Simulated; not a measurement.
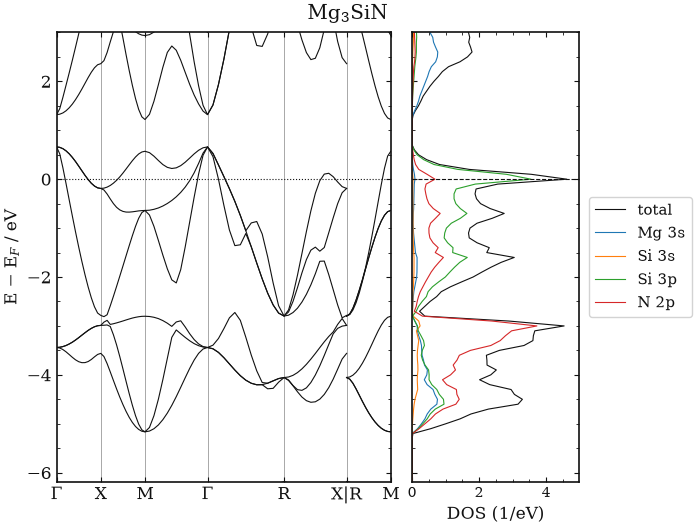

Band structure and density of states. Energies are counted from the Fermi level. The partial curves are projected on Löwdin-orthogonalised atomic shells; they sum to less than the total at higher energies, where shells without a projector contribute.

Q: Which Bravais lattice do the labels of the path belong to?

A: A simple cubic lattice: the path Γ–X–M–Γ–R–X|R–M runs through the special points of its Brillouin zone.

The material is Mg₃SiN, space group Pm-3m (No. 221), 5 atoms in the cell.

DFT PBE, scalar-relativistic, plane waves, PAW, no spin polarisation, 10×10×10 k mesh, Gaussian smearing of 0.1 eV.

Q: Is there a gap at the Fermi level?

A: A metal: 3 bands cross the Fermi level along this path.

Q: What is the density of states at the Fermi level?

A: The density of states at the Fermi level isn't well fixed here: it changes fast, and within 0.3 eV it runs from 0.82 to 4.6 per eV and cell.

The structure is an invented one, so it need not be a known or stable phase. The electron count is odd and the run has no spin polarisation, so a magnetic state may lie lower.

Time and hardware: the PBE single point behind this (5 atoms in its input) needed 47 s on one thread of Intel Xeon Platinum 8488C (Sapphire Rapids), with a peak memory of 0.48 GiB. The command was `dft run input.yaml --threads 1 --pin off --max-ram 2560MiB --backend cpu --events-out ev --progress --plain --runs-dir out`. The host was shared, and the program was a development build.
